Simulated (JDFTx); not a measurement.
**Run report: MoSi2, tune calculation**

- system: MoSi2 (I4/mmm, 3 atoms in the cell)
- method: Kohn-Sham DFT of a periodic cell, PBE, PseudoDojo-SR-PBE-0.5-standard, no spin polarisation (JDFTx 1.7.0 (patched build))

The structure derives from an entry of the Crystallography Open Database.

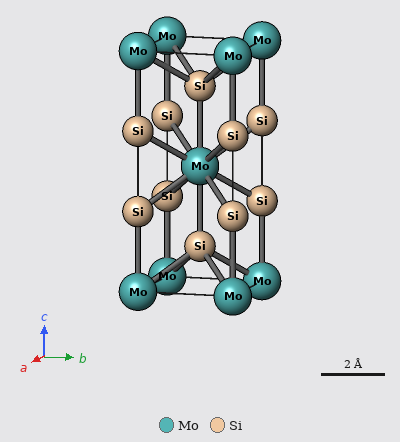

The input geometry (ball-and-stick view of the cell 2 times as large as that of the calculation, set on its symmetry axes, seen slightly off an axis).

### Input
```
lattice \
   -3.0235617994     3.0235617994     3.0235617994 \
    3.0235617994    -3.0235617994     3.0235617994 \
    7.4275685328     7.4275685328    -7.4275685328
coords-type Lattice
ion Mo     0.0000000000     0.0000000000     0.0000000000 1
ion Si     0.6670000000     0.6670000000     0.0000000000 1
ion Si     0.3330000000     0.3330000000     0.0000000000 1

ion-species pseudo/Mo.upf
ion-species pseudo/Si.upf
elec-cutoff 40 320
elec-ex-corr gga-PBE
kpoint-folding 8 8 8
elec-smearing Fermi 0.0018374661
elec-n-bands 17
electronic-SCF nIterations 100 energyDiffThreshold 1e-09 qKerker 0.3
electronic-minimize nIterations 30 energyDiffThreshold 1e-7
forces-output-coords Cartesian

dump-name run.$VAR
dump End Ecomponents EigStats BandEigs Kpoints Forces Stress
```

Hardware: 8 threads of Arm Neoverse N1, 90 GiB of memory available, host not shared.

Launched with:
```bash
jdftx -c 8 -i Si2Mo.in -o Si2Mo.out
```

### The program's output
```
*************** JDFTx 1.7.0 (patched build) ***************

Input parsed successfully to the following command list (including defaults):
[... the input with its defaults ...]

---------- Setting up symmetries ----------

Non-trivial transmission matrix:
[   1   0   0  ]
[   0   1   0  ]
[   1   1   1  ]
with reduced lattice vectors:
[      0.000000      6.047124      3.023562  ]
[      6.047124     -0.000000      3.023562  ]
[      0.000000      0.000000     -7.427569  ]

Found 16 point-group symmetries of the bravais lattice
Found 16 space-group symmetries with basis
Applied RMS atom displacement 0 bohrs to make symmetries exact.

---------- Initializing the Grid ----------
R =
[     -3.02356      3.02356      3.02356  ]
[      3.02356     -3.02356      3.02356  ]
[      7.42757      7.42757     -7.42757  ]
unit cell volume = 271.609
G =
[ -3.3388e-17    1.03904   0.422964  ]
[    1.03904 -3.3388e-17   0.422964  ]
[    1.03904    1.03904 6.90898e-18  ]
Minimum fftbox size, Smin = [  72  72  72  ]
Chosen fftbox size, S = [  72  72  72  ]

---------- Initializing tighter grid for wavefunction operations ----------
R =
[     -3.02356      3.02356      3.02356  ]
[      3.02356     -3.02356      3.02356  ]
[      7.42757      7.42757     -7.42757  ]
unit cell volume = 271.609
G =
[ -3.3388e-17    1.03904   0.422964  ]
[    1.03904 -3.3388e-17   0.422964  ]
[    1.03904    1.03904 6.90898e-18  ]
Minimum fftbox size, Smin = [  52  52  52  ]
Chosen fftbox size, S = [  54  54  54  ]

---------- Exchange Correlation functional ----------
Initalized PBE GGA exchange.
Initalized PBE GGA correlation.

---------- Setting up pseudopotentials ----------
Width of ionic core gaussian charges (only for fluid interactions / plotting) set to 0

Reading pseudopotential file 'pseudo/Mo.upf':
  'Mo' pseudopotential, 'PBE' functional
  Generated using ONCVPSP code by D. R. Hamann
  14 valence electrons, 4 orbitals, 6 projectors, 1001 radial grid points, with lMax = 2
    4S    l: 0   occupation:  2.0   eigenvalue: -2.364714
    4P    l: 1   occupation:  6.0   eigenvalue: -1.414320
    4D    l: 2   occupation:  5.0   eigenvalue: -0.137921
    5S    l: 0   occupation:  1.0   eigenvalue: -0.150182
  Core radius for overlap checks: 1.35 bohrs.

Reading pseudopotential file 'pseudo/Si.upf':
  'Si' pseudopotential, 'PBE' functional
  Generated using ONCVPSP code by D. R. Hamann
  4 valence electrons, 2 orbitals, 6 projectors, 1001 radial grid points, with lMax = 2
    3S    l: 0   occupation:  2.0   eigenvalue: -0.397365
    3P    l: 1   occupation:  2.0   eigenvalue: -0.149981
  Core radius for overlap checks: 1.86 bohrs.

Initialized 2 species with 3 total atoms.

Folded 1 k-points by 8x8x8 to 512 k-points.

---------- Setting up k-points, bands, fillings ----------
Reduced to 59 k-points under symmetry.
Computing the number of bands and number of electrons
Calculating initial fillings.
nElectrons:  22.000000   nBands: 17   nStates: 59

----- Setting up reduced wavefunction bases (one per k-point) -----
average nbasis = 3281.939 , ideal nbasis = 3281.923

---------- Setting up ewald sum ----------
Optimum gaussian width for ewald sums = 2.200300 bohr.
Real space sum over 1573 unit cells with max indices [  5  5  6  ]
Reciprocal space sum over 3375 terms with max indices [  7  7  7  ]

---------- Allocating electronic variables ----------
Initializing wave functions:  linear combination of atomic orbitals
Mo pseudo-atom occupations:   s ( 2 2 )  p ( 6 )  d ( 4 )
Si pseudo-atom occupations:   s ( 2 )  p ( 2 )
	FillingsUpdate:  mu: +0.700323368  nElectrons: 22.000000
LCAOMinimize: Iter:   0  F: -75.9605723588098272  |grad|_K:  1.113e-02  alpha:  1.000e+00
	FillingsUpdate:  mu: +0.582040046  nElectrons: 22.000000
LCAOMinimize: Iter:   1  F: -76.2670175009704394  |grad|_K:  3.072e-03  alpha:  3.074e-01  linmin:  3.192e-01  cgtest: -9.804e-01
LCAOMinimize: 	Bad step direction: g.d > 0.
[... 12 lines of inner loops ...]
LCAOMinimize: Iter:   6  F: -76.2912681541835127  |grad|_K:  9.732e-07  alpha:  7.636e-01  linmin: -2.347e-04  cgtest:  1.072e-02
	FillingsUpdate:  mu: +0.618794382  nElectrons: 22.000000
LCAOMinimize: Iter:   7  F: -76.2912681590475898  |grad|_K:  5.152e-07  alpha:  4.822e-01  linmin: -6.937e-06  cgtest: -7.434e-04
LCAOMinimize: Converged (|Delta F|<1.000000e-06 for 2 iters).

-------- Electronic minimization -----------
Will mix electronic density at each iteration.
	FillingsUpdate:  mu: +0.618794382  nElectrons: 22.000000
	FillingsUpdate:  mu: +0.602380334  nElectrons: 22.000000
SCF: Cycle:  0   F: -76.424128492438584   dF: -1.329e-01   |Residual|: 9.791e-02   |deigs|: 2.961e-02
	FillingsUpdate:  mu: +0.584332199  nElectrons: 22.000000
SCF: Cycle:  1   F: -76.427403392837221   dF: -3.275e-03   |Residual|: 6.609e-02   |deigs|: 3.131e-02
	FillingsUpdate:  mu: +0.591546946  nElectrons: 22.000000
SCF: Cycle:  2   F: -76.441313271577911   dF: -1.391e-02   |Residual|: 2.653e-02   |deigs|: 1.487e-02
	FillingsUpdate:  mu: +0.588244829  nElectrons: 22.000000
SCF: Cycle:  3   F: -76.442121157983351   dF: -8.079e-04   |Residual|: 4.464e-03   |deigs|: 5.067e-03
	FillingsUpdate:  mu: +0.588696980  nElectrons: 22.000000
SCF: Cycle:  4   F: -76.442153384984394   dF: -3.223e-05   |Residual|: 8.808e-04   |deigs|: 9.158e-04
	FillingsUpdate:  mu: +0.588680242  nElectrons: 22.000000
SCF: Cycle:  5   F: -76.442154199857441   dF: -8.149e-07   |Residual|: 2.563e-04   |deigs|: 2.463e-04
	FillingsUpdate:  mu: +0.588669265  nElectrons: 22.000000
SCF: Cycle:  6   F: -76.442154392080866   dF: -1.922e-07   |Residual|: 9.242e-05   |deigs|: 4.630e-04
	FillingsUpdate:  mu: +0.588662142  nElectrons: 22.000000
SCF: Cycle:  7   F: -76.442154458277699   dF: -6.620e-08   |Residual|: 5.023e-05   |deigs|: 2.551e-04
	FillingsUpdate:  mu: +0.588667536  nElectrons: 22.000000
SCF: Cycle:  8   F: -76.442154480369055   dF: -2.209e-08   |Residual|: 1.424e-05   |deigs|: 2.145e-04
	FillingsUpdate:  mu: +0.588665350  nElectrons: 22.000000
SCF: Cycle:  9   F: -76.442154487276028   dF: -6.907e-09   |Residual|: 3.066e-06   |deigs|: 9.336e-05
	FillingsUpdate:  mu: +0.588666067  nElectrons: 22.000000
SCF: Cycle: 10   F: -76.442154489525208   dF: -2.249e-09   |Residual|: 4.701e-06   |deigs|: 5.656e-05
	FillingsUpdate:  mu: +0.588665888  nElectrons: 22.000000
SCF: Cycle: 11   F: -76.442154490330239   dF: -8.050e-10   |Residual|: 3.689e-06   |deigs|: 4.124e-05
	FillingsUpdate:  mu: +0.588665385  nElectrons: 22.000000
SCF: Cycle: 12   F: -76.442154490628511   dF: -2.983e-10   |Residual|: 1.025e-06   |deigs|: 9.687e-05
SCF: Converged (|Delta E|<1.000000e-09 for 2 iters).

Setting wave functions to eigenvectors of Hamiltonian

# Stress tensor in Cartesian coordinates [Eh/a0^3]:
[ -9.55611e-05            0            0  ]
[            0 -9.55611e-05            0  ]
[            0            0 -4.37457e-05  ]

# Ionic positions in lattice coordinates:
ion Mo   0.000000000000000   0.000000000000000   0.000000000000000 1
ion Si   0.667000000000000   0.667000000000000   0.000000000000000 1
ion Si   0.333000000000000   0.333000000000000   0.000000000000000 1

# Forces in Cartesian coordinates:
force Mo  -0.000000000000000  -0.000000000000000   0.000000000000000 1
force Si   0.000000000000000   0.000000000000000  -0.006034334611108 1
force Si   0.000000000000000   0.000000000000000   0.006034334611108 1

# Energy components:
   Eewald =      -62.7502804585528366
       EH =       15.0113654597456971
     Eloc =      -52.8336642470593958
      Enl =        9.6626613739354852
      Exc =      -13.5872834602161916
 Exc_core =        2.3534656946737149
       KE =       25.7016427587513405
-------------------------------------
     Etot =      -76.4420928787221783
       TS =        0.0000616119063284
-------------------------------------
        F =      -76.4421544906285106

IonicMinimize: Iter:   0  F: -76.442154490628511  |grad|_K:  2.845e-03
IonicMinimize: None of the convergence criteria satisfied after 0 iterations.

#--- Lowdin population analysis ---
# oxidation-state Mo -0.116
# oxidation-state Si +0.156 +0.156

Dumping 'run.eigStats' ...
	eMin: -1.641017 at state 0 ( [ +0.000000 +0.000000 +0.000000 ] spin 0 )
	HOMO: +0.582521 at state 46 ( [ +0.250000 +0.375000 -0.375000 ] spin 0 )
	mu  : +0.588665
	LUMO: +0.589923 at state 55 ( [ +0.375000 +0.500000 +0.500000 ] spin 0 )
	eMax: +0.901085 at state 58 ( [ +0.500000 +0.500000 +0.500000 ] spin 0 )
	HOMO-LUMO gap: +0.007401
	Optical gap  : +0.013876 at state 55 ( [ +0.375000 +0.500000 +0.500000 ] spin 0 )
Done!
```

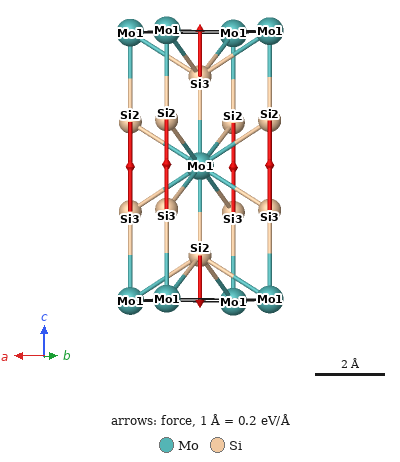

Forces on the atoms as red arrows (ball-and-stick view of the cell 2 times as large as that of the calculation, set on its symmetry axes, seen at an oblique angle; atoms are numbered from 1 in the order of the input). The largest act on Si2, Si3 (0.31 eV/Å). The geometry is not a stationary point of this energy.

### Key numbers

- outcome: converged
- space group (tolerance 0.01 Å): I4/mmm (139)
- electrons treated: 22
- free energy: −2080.0970 eV
- Fermi energy: 16.018 eV
- gap on the k-point mesh: none (metallic)
- pressure: 2.30 GPa
- largest force (length of the vector): 0.310 eV/Å
- wall time: 3.2 min (CPU time 12 min)
- peak memory: 0.3 GiB

### Notes

Points of doubt noted for this run: coarse mesh.
